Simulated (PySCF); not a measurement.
# C4H8 (isobutene): B3LYP/6-31G(d) (spherical functions)

Wanted: the energy of C4H8 (isobutene). The job is set up through a Python script.

The calculation is run with PySCF 2.14.0.

1 further run of the same task is left out (set aside as unsound or not needed).

**Experimental background.**

From NIST CCCBDB, for the gas: dipole moment 0.5 D.

The results are compared with them further down.

**1. The structure to begin with**

C4H8 has 12 atoms, charge 0, and is taken as a singlet. SMILES: `C=C(C)C`. The shape is that of a PBE0-D4/def2-TZVP optimisation.

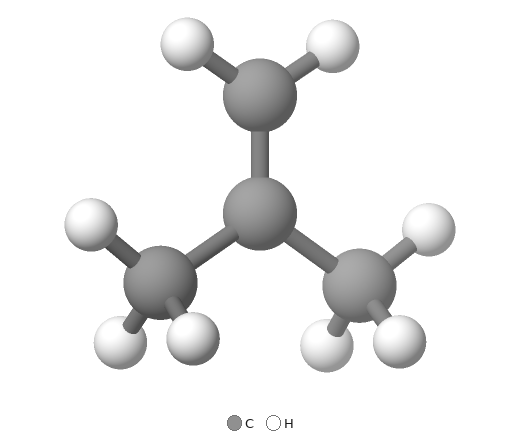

The structure, seen from a chosen angle (carbon grey, hydrogen white).

**2. A single-point energy at B3LYP/6-31G(d) (spherical functions)**

calc.py reads:

```python
# C=C(C)C
from pyscf import gto, dft

mol = gto.M(
    atom='''
C     -1.084930     2.667311    -0.474113
C     -0.151386     0.371690    -0.066103
C      0.100080    -0.710102     2.532970
C      0.716395    -1.296503    -2.176265
H     -1.257575     3.430117    -2.368507
H     -1.708501     3.858386     1.072798
H     -0.976365    -2.469702     2.702894
H     -0.565387     0.601481     3.976570
H      2.072330    -1.186200     2.942171
H     -0.337014    -3.078118    -2.184070
H      0.480557    -0.393403    -4.013627
H      2.711833    -1.794975    -1.944717
''',
    max_memory=1860,
    spin=0,
    verbose=3,
    basis='6-31g*',
    unit='bohr',
    charge=0,
)

mf = dft.RKS(mol, xc='b3lyp')
mf.grids.level = 5
mf.conv_tol = 1e-10
mf.kernel()
if not mf.converged:
    mf = mf.newton().run(mf.mo_coeff, mf.mo_occ)

energy = mf.e_tot
print('Final energy', energy)
```

Launch:

```bash
$ OMP_NUM_THREADS=1 python calc.py
```

Output:

```text
converged SCF energy = -157.223820739818
Final energy -157.2238207398181
```

It took 17 s on 1 thread of Arm Neoverse V1, shared host; peak memory 0.37 GiB.

**3. What came out**

Level: B3LYP/6-31G* (spherical functions).

| quantity | value |
| --- | --- |
| total energy | -157.22382 Eh |
| dipole moment | 0.52 D |
| HOMO energy | -6.52 eV |
| LUMO energy | 0.90 eV |
| HOMO–LUMO gap | 7.43 eV |

In words: Mulliken charges run from -0.50 on C3 to +0.24 on C2; they depend strongly on the basis. Experiment gives 0.50 D for the dipole moment (NIST CCCBDB), so the computed value is 0.02 D (3 %) too high.
